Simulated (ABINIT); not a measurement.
# Structure of OsSi

OsSi, cubic, space group Pm3̄m (No. 221), with a = 2.936 Å. This is the relaxed structure, by PBEsol in ABINIT.

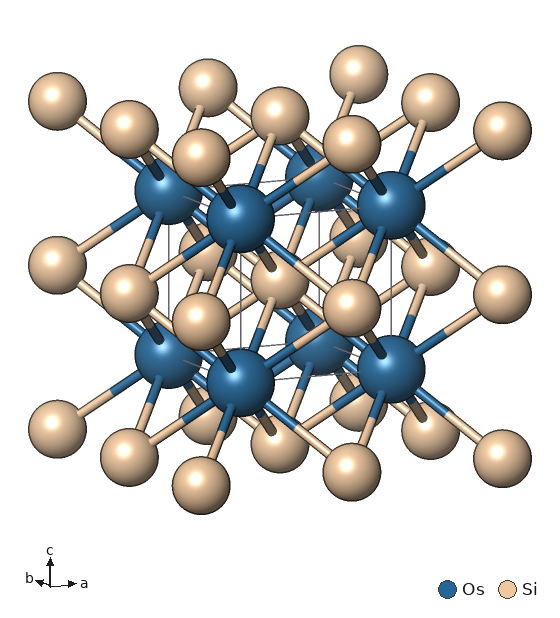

The frame is the conventional cell. Atoms beyond the cell are drawn where they complete the neighbours of those inside.

## Read from the plot

1. How many Si atoms surround each Os, and how are they arranged?
2. And seen from Si: to which atoms is it bound?
3. Which formula do these two numbers give?

## Answers

1. Eight Si, at the corners of a regular cube, 2.54 Å away.
2. To eight Os.
3. Each Os has 8 bonds to Si and each Si has 8 to Os, so there is 8/8 = 1 Si for each Os: OsSi.

The run says nothing on whether this crystal structure is the stable one.

Cost of the run (ABINIT, relax cell and atoms, PBEsol, SiOs, 2 atoms, k-mesh 10×10×10, cutoff 544.2 eV): 59 s of wall time on 8 MPI ranks of Intel Xeon 6975P-C (Granite Rapids), shared host.
